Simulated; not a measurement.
# Geometry relaxation, with input and output: Gd

The run: geometry relaxation of Gd (P6₃/mmc, 2 atoms in the cell). Method and program: DFT PBE+U, scalar-relativistic, plane waves, PAW, Ueff = 6 eV on Gd f, spin-polarised.

The structure derives from an entry of the Crystallography Open Database. Figures and captions count atoms from 1; the log counts them from 0 in places.

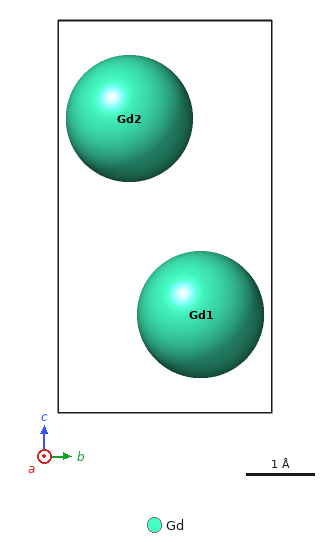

Figure 1. The input geometry (spheres-only view of the cell of the calculation, along the a axis; atoms are numbered from 1 in the order of the input). An atom can appear more than once, as a periodic image.

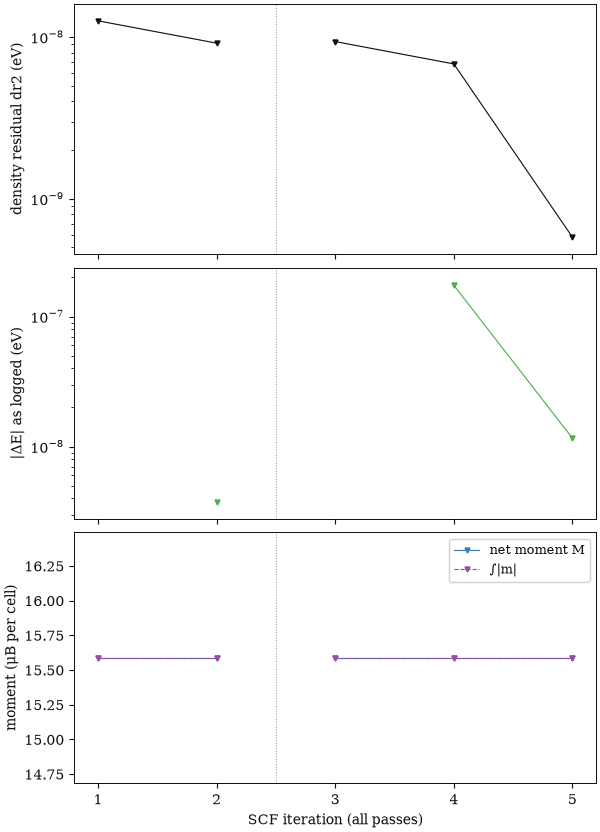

Figure 2. Convergence of the self-consistent field: density residual dr2, size of the energy change and magnetic moment against the SCF iteration. The dotted lines part the SCF passes of the relaxation: geometry steps, rejected trials and re-solves on a re-selected basis. The passes take 2 and 3 iterations. The net moment stays at 15.6 μB per cell.

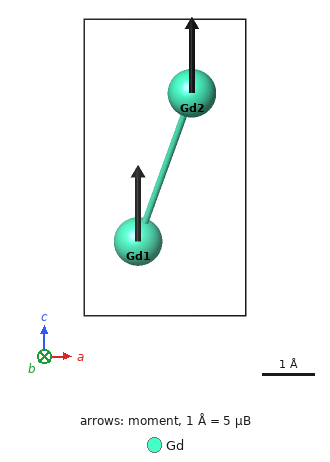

Figure 3. Magnetic moments of the sites as black arrows (ball-and-stick view of the cell of the calculation, along the b axis; atoms are numbered from 1 in the order of the input); small moments hardly show. The run is collinear, so the axis drawn is arbitrary. Site moments: Gd1, Gd2 (7.49 μB). They are counted near the atoms and needn't add up to the moment of the cell.

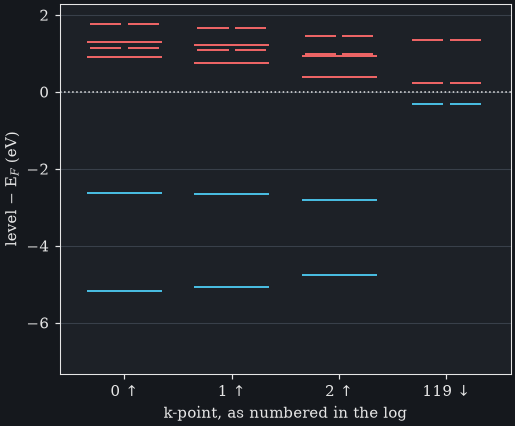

Figure 4. Kohn–Sham levels near the Fermi level (dotted) at the few k-points that the log prints; levels within 0.02 eV of each other stand side by side. The system is metallic on the full mesh.

These pictures come from the run below.

Input
```yaml
crystal:
  lattice:
    - [3.636, 0.0, 0.0]
    - [-1.818, 3.1488683682, 0.0]
    - [0.0, 0.0, 5.7826]
  atoms:
    - { symbol: Gd, position: [0.3333333333, 0.6666666667, 0.25], spin: 8.23 }
    - { symbol: Gd, position: [0.6666666667, 0.3333333333, 0.75], spin: 8.23 }
basis:
  ecutwfc: 420
  ecutrho_ratio: 4
kpoints:
  mp_grid: { grid: [14, 14, 8] }
hamiltonian:
  xc: pbe
  hubbard: { sites: [{ species: Gd, l: f, u_eff: 6.0 }] }
scf:
  occupations: { method: gaussian, width: 0.05 }
  lower_state_search: "off"
output:
  forces: true
  stress: true
  eigenvalues: true
  populations: true
magnetization:
  spin_polarized: true
relax:
  f_tol: 0.04
  max_steps: 40
  cell: { stress_tol: 0.4, fix: [volume] }
checkpoint:
  read: start.run
  write: ck
  compress: false
  write_wavefunctions: false
  write_every: 100000
```

Run as:
```bash
dft run input.yaml --threads 4 --pin off --max-ram 10240MiB --backend cpu --events-out ev --progress --plain --runs-dir out
```

Output
```
Warning: checkpoint.read: spin seed differs: saved 3122c72badac…, current 1b8f96d95526…; the loaded state replaces the seed-built initial guess (but the starting_ns of a DFT+U solve that opens without the state's occupation matrices), so the run may converge into the producing seed's basin, or, where the symmetry group that follows from this deck's starting moments and starting_ns does not hold the saved magnetisation, lose that magnetisation at its first build. Where atoms have moved since the state was saved, this difference can also decide whether moments are moved with them. A self-consistent run of this deck without the state starts from its starting moments and, under a DFT+U term, its starting_ns
Gd: projections on atomic orbitals take those of the free atom [Kr 4d10] 4f7 5s2 5p6 5d1 6s2, of charge +0.00 (hamiltonian.pseudopotentials.projection_atoms); the dataset's partial waves leave at most 2.5e-4 of an orbital's norm unspanned inside its sphere
Engine: dft, x86_64-unknown-linux-gnu
Pseudopotentials: kind: paw
Pseudopotential: Gd, paw, valence charge 18, recommended cutoff 420 eV (normal), Gd.paw
Functional definition: PBE
  parameter kappa = 0.804
  parameter beta = 0.06672455060314922
  exchange = pbe_x(kappa = kappa, mu = beta*pi^2/3)
  correlation = pbe_c(beta = beta)
Crystal: 2 atoms, lattice volume = 66.207 Å³
Basis set: ecut = 420 eV, 1291 PW (Γ), exchange–correlation on 50×50×80 points (8 copies of the dense FFT grid, shifted against one another)
Bands: 32, of which v1, the nominal top of the filled ones, is band 18 counted from 1 (17 counted from 0)
Symmetry: 24 space group operations
Space group: P63/mmc (ITA 194), of the structure as read, at distance tolerance 4.0e-5 Å
Magnetic group: BNS 194.263 (UNI 1493), of the structure as read, at distance tolerance 4.0e-5 Å
k-points: 120 of 1568
Non-local potential: Gd, projectors of the file, l = 0: 3, l = 1: 2, l = 2: 2, l = 3: 3
PAW form: soft (Blöchl's): semilocal exchange-correlation on the pseudo side does not see the compensation charge
PAW one-centre angular grid: Gd, 590 points (default); XC on 64 Gauss nodes
Initial density: read from a saved state, or passed on in memory by an earlier SCF of this step, an earlier step, the calling program or the single point that the run made first
Stability of the state it starts from, as read at its close in the collinear treatment: not read negative (Ritz values of 1 − χ₀K, real part plus size of imaginary part, from 0.56 to 0.77, by its mixing steps under the symmetry group of the SCF that read it); its run was given moments
Starting moments: Σ|m| = 16.46 μB on 2 of 2 sites; this step starts from the density that it was given
Initial wavefunctions: pseudopotential atomic-orbital guess
Functional: x = pbe(κ = 0.804, μ = 0.2195149727645171), c = pbe(β = 0.06672455060314922)
iter 1 solved again at ethr=2.28e-8 eV; its pass at ethr=3.10e-3 eV (dr2=8.20e-6 eV) is discarded
SCF iter   1: F=—  HF=-18664.282215 eV  |F-HF|=—  |Δ(HF+E_count)|=         —  Δρ=3.45e-6 (↑1.87e-6 ↓3.45e-6)  dr2=1.26e-8  dr2_m=1.96e-9  M=15.587 μB ∫|m|=15.587 μB  β_m=0.30  ethr=2.28e-8  ⟨swp⟩=4.0  Hψ=55596  notcnv=0
preconditioner: auto → Kerker (q_TF=auto, 2.465 Å⁻¹)  [metal: Δε(μ)=0.005 eV  Ē_g=14.874 eV  σ=0.050 eV  W_gap=0.06  n_scr=22 (ndim 8)  ℏωp=25.8 eV  f_vac=0.000  D(μ)=1.68/eV (n_scr^D=8)]
spin=Collinear: Kerker preconditioning applied to the charge; magnetization (m = ρ↑ − ρ↓) channel mixes plain (no charge-response kernel on spin).
SCF iter   2: F=-18664.282215 eV  HF=-18664.282215 eV  |F-HF|=7.36e-9  |Δ(HF+E_count)|=   3.77e-9  Δρ=2.88e-6 (↑1.45e-6 ↓2.88e-6)  dr2=9.17e-9  dr2_m=1.38e-9  M=15.587 μB ∫|m|=15.587 μB  ethr=3.51e-11  ⟨swp⟩=7.4  Hψ=27618  notcnv=0
SCF 1 converged in 2 iterations: F = -18664.282215 eV  dr2 = 9.17e-9
  greatest PAW one-centre occupation: 0.999 electrons in one spin orbital (limit 2), on the Gd atom at site 1 (counted from 0), in its partial waves of l = 0
relax step   1: F+E_penalty+E_count = -18664.28221519 eV  Δ(F+E_penalty+E_count) = +0.000e0 eV  max|allowed force component| = 4.395e-17 eV/Å  Δτ_max = 0.0000 Å  P = +0.808 GPa  Ω = 66.207 Å³  fix = [volume]  reactions: volume +0.808 GPa  (2 SCF iters, dr2 threshold 1.00e-7 eV, accepted)
Initial density: handed on by an earlier stage of this run
Initial wavefunctions: pseudopotential atomic-orbital guess (no wavefunctions were taken with the density)
iter 1 solved again at ethr=2.29e-8 eV; its pass at ethr=3.10e-3 eV (dr2=8.25e-6 eV) is discarded
SCF iter   1: F=—  HF=-18664.282215 eV  |F-HF|=—  |Δ(HF+E_count)|=         —  Δρ=2.89e-6 (↑1.48e-6 ↓2.89e-6)  dr2=9.38e-9  dr2_m=1.40e-9  M=15.587 μB ∫|m|=15.587 μB  β_m=0.30  ethr=2.29e-8  ⟨swp⟩=4.0  Hψ=55567  notcnv=0
spin=Collinear: Kerker preconditioning applied to the charge; magnetization (m = ρ↑ − ρ↓) channel mixes plain (no charge-response kernel on spin).
SCF iter   2: F=—  HF=-18664.282215 eV  |F-HF|=—  |Δ(HF+E_count)|=   1.74e-7  Δρ=2.43e-6 (↑1.15e-6 ↓2.43e-6)  dr2=6.82e-9  dr2_m=9.90e-10  M=15.587 μB ∫|m|=15.587 μB  β_m=0.65  ethr=2.60e-11  ⟨swp⟩=2.5  Hψ=12814  notcnv=0
SCF iter   3: F=-18664.282215 eV  HF=-18664.282215 eV  |F-HF|=1.27e-10  |Δ(HF+E_count)|=   1.16e-8  Δρ=5.38e-7 (↑4.11e-7 ↓5.38e-7)  dr2=5.79e-10  dr2_m=3.73e-11  M=15.587 μB ∫|m|=15.587 μB  ethr=3.56e-12  ⟨swp⟩=5.1  Hψ=32785  notcnv=0
SCF 2 converged in 3 iterations: F = -18664.282215 eV  dr2 = 5.79e-10
relax step   2: F+E_penalty+E_count = -18664.28221520 eV  Δ(F+E_penalty+E_count) = -8.687e-9 eV  max|allowed force component| = 3.701e-17 eV/Å  Δτ_max = 0.0000 Å  P = +0.809 GPa  Ω = 66.207 Å³  fix = [volume]  reactions: volume +0.809 GPa  stress off target by 3.48e-1 GPa on what of the cell is left free  SCF on the basis re-selected at this cell (its energy is not comparable with the rows above)  (3 SCF iters)
basis re-selected at this cell: Δ(F+E_penalty+E_count) = -8.687e-9 eV, ΔP = +0.000 GPa vs the last step (what re-selecting the basis moved, of the pressure what is left beyond the Pulay correction that the steps carried, after the strain that the cell walked since its last selection, with what the two solves' SCF thresholds leave and, on support functions, any second-order correction that the steps lacked; it is no measure of the basis error at this ecutwfc). This SCF's stress stands 3.48e-1 GPa from its target on what of the cell is left free (relax.cell.stress_tol is 4.00e-1 GPa) and its largest allowed force component is 3.70e-17 eV/Å (relax.f_tol is 4.00e-2 eV/Å): within both
SCF converged after 3 iterations
Magnetization: 15.5869 μB (25.7935 up, 10.2065 down)
Absolute magnetization: 15.5869 μB (∫|ρ↑−ρ↓|, with the PAW one-centre terms)
Spin contamination: 0.0150 ħ² per cell (⟨S²⟩ above its minimum at these occupations)
Per-site moments (μB) at R_I (Å): [(7.485180134808954, 1.4738693513202028), (7.485180134808952, 1.4738693513202028)]
Free energy (F): -18664.282215 eV
Harris-Foulkes:  -18664.282215 eV  (|F-HF|=1.27e-10)
Internal energy: -18664.280119 eV  (E = F + TS)
E sigma→0 (E₀):  -18664.281167 eV
Entropy (-TS):   -0.002096 eV (-1.048 meV/atom)
Fermi energy:    12.337116 eV
--- Per-component energies (eV) ---
  E_band       = -116.250199
  E_kinetic    = 808.889668
  E_local      = -4226.202836  (includes V_loc(G=0)·N_el)
  E_nonlocal   = 570.400304
  E_hartree    = 1741.268953
  E_xc         = -467.800419
  E_vxc        = -507.410237  (∫ρ·V_xc dr)
  E_hubbard    = 0.048650  (on-site DFT+U / exact-exchange correction)
  E_vhub       = -41.910841  (the Hubbard potential's part of the band-sum identity)
  E_paw        = -12894.755149  (= ΣΔE_a)
  E_vpaw       = -202.555210  (= ΣTr[D̂ρ^β])
  E_aug_tail   = 0.000000  (compensation charges beyond the density's cutoff)
  E_ewald      = -4196.129290
  E_smearing   = -0.002096  (= −TS)
  E_closure    = 0.000000  (closes the sum)
  Σ components = -18664.282215   (vs F -18664.282215, Δ=0.00e0)
--- Forces (eV/Å), atoms counted from 1 ---
  atom   1  Gd    -0.00000000    -0.00000000     0.00000000
  atom   2  Gd     0.00000000     0.00000000     0.00000000
  max |Σ_I F_I| component: 0.00e0 eV/Å
--- Stress (GPa, compression-positive) ---
        0.634566       0.000000       0.000000
        0.000000       0.634566       0.000000
        0.000000       0.000000       1.156458
  P = ⅓ Tr σ = 0.8085 GPa (8.085 kbar)
--- Band table (eV; the first three rows and the last of 240) ---
  k-point 0 ↑: bands = ["-33.2727", "-33.2048", "-11.0019", "-10.4000", "-10.4000", "-10.2951", "-10.2951", "-10.2805", "3.9735", "3.9866", "3.9995", "4.0413", "4.0413", "4.0474", "4.0474", "4.0632", "4.0632", "4.0647", "4.1046", "4.1046", "4.1294", "4.1345", "7.1530", "9.7027", "13.2510", "13.4772", "13.4772", "13.6423", "14.0938", "14.0938", "14.6763", "14.6763"]
  k-point 1 ↑: bands = ["-33.2701", "-33.2074", "-10.9762", "-10.3961", "-10.3961", "-10.3100", "-10.2991", "-10.2991", "3.9683", "3.9957", "3.9965", "4.0289", "4.0289", "4.0560", "4.0560", "4.0630", "4.0630", "4.0637", "4.1090", "4.1090", "4.1296", "4.1343", "7.2636", "9.6690", "13.0720", "13.4153", "13.4153", "13.5400", "14.0058", "14.0058", "14.8578", "14.8578"]
  k-point 2 ↑: bands = ["-33.2628", "-33.2148", "-10.9024", "-10.3930", "-10.3848", "-10.3848", "-10.3106", "-10.3106", "3.9641", "3.9888", "4.0108", "4.0190", "4.0190", "4.0417", "4.0417", "4.0598", "4.0818", "4.0818", "4.1152", "4.1152", "4.1301", "4.1337", "7.5823", "9.5204", "12.7287", "13.2702", "13.3248", "13.3248", "13.7972", "13.7972", "15.2920", "15.2920"]
  k-point 119 ↓: bands = ["-29.9574", "-29.9574", "-8.4815", "-8.4815", "-8.2638", "-8.2638", "-7.9394", "-7.9394", "12.0091", "12.0091", "12.5666", "12.5666", "13.6694", "13.6694", "14.9463", "14.9463", "15.2469", "15.2469", "15.3758", "15.3758", "15.4617", "15.4617", "15.4972", "15.4972", "15.5061", "15.5061", "15.5142", "15.5142", "16.1527", "16.1527", "18.1505", "18.1505"]
Occupation matrices written to [file]
--- Relaxed structure (1 steps of the walk, 1 accepted, 1 SCFs on fresh bases) ---
  F+E_penalty+E_count = -18664.28221520 eV   max|allowed force component| = 3.701e-17 eV/Å   (the final SCF, on the basis selected at the relaxed cell)
  cell:  # Å, volume = 66.2066 Å³
    - [3.6360000000229675, 0.0, 0.0]
    - [-1.8180000000114838, 3.1488683681801097, 0.0]
    - [0.0, 0.0, 5.7826]
  atoms:
    - { symbol: Gd, position: [0.3333333333333333, 0.6666666666666666, 0.25] }
    - { symbol: Gd, position: [0.6666666666666666, 0.3333333333333333, 0.7499999999999999] }
--- Löwdin populations: 2 sites ---
  site symbol       q [e]    m [muB]
     0     Gd     17.9582     7.7743
     1     Gd     17.9582     7.7743
  spilling = 0.002325 (of n_electrons = 36.000000)
```

File populations.tsv
```
# site	symbol	l	j	q_up	q_dn
# orbitals = lowdin
# n_electrons = 36.000000
# spilling = 0.002325
# projection_atom_Gd: [Kr 4d10] 4f7 5s2 5p6 5d1 6s2
0	Gd	0_5S	-	0.981137	0.982849
0	Gd	0_6S	-	0.411288	0.368328
0	Gd	1_5P	-	2.987293	2.967320
0	Gd	2_5D	-	1.488757	0.767902
0	Gd	3_4F	-	6.997754	0.005526
1	Gd	0_5S	-	0.981137	0.982849
1	Gd	0_6S	-	0.411288	0.368328
1	Gd	1_5P	-	2.987293	2.967320
1	Gd	2_5D	-	1.488757	0.767902
1	Gd	3_4F	-	6.997754	0.005526
```

Trajectory as extended XYZ (Å, eV, eV/Å), 2 frames, from step=1 to step=2
```
2
Lattice="3.6360 0.0000 0.0000 -1.8180 3.1489 0.0000 0.0000 0.0000 5.7826" Properties=species:S:1:pos:R:3:forces:R:3 step=1 energy=-18664.28221 pressure_GPa=0.81
Gd    0.0000    2.0992    1.4457    0.0000   0.0000   0.0000
Gd    1.8180    1.0496    4.3369    0.0000   0.0000   0.0000
2
Lattice="3.6360 0.0000 0.0000 -1.8180 3.1489 0.0000 0.0000 0.0000 5.7826" Properties=species:S:1:pos:R:3:forces:R:3 step=2 energy=-18664.28221 pressure_GPa=0.81
Gd    0.0000    2.0992    1.4457    0.0000   0.0000   0.0000
Gd    1.8180    1.0496    4.3369    0.0000   0.0000   0.0000
```

Results in brief

- outcome: converged
- space group (tolerance 0.01 Å): P6₃/mmc (194)
- electrons treated: 36
- free energy: −18664.2822 eV
- Fermi energy: 12.337 eV
- gap on the k-point mesh: none (metallic)
- net moment of the cell: 15.59 μB
- integrated absolute moment: 15.59 μB
- pressure: 0.81 GPa
- final volume: 66.21 Å³
- largest force (length of the vector) at the end: under 0.001 eV/Å
- final cell: a = 3.636 Å, b = 3.636 Å, c = 5.783 Å, α = 90.00°, β = 90.00°, γ = 120.00°
- hardware: 4 threads of Intel Xeon (Sapphire Rapids), 64 GiB of memory available, shared host
- wall time: 12 s (CPU time 32 s)
- peak memory: 0.86 GiB

Notes

DFT+U on an f shell has many self-consistent states, and spin–orbit coupling is left out here.
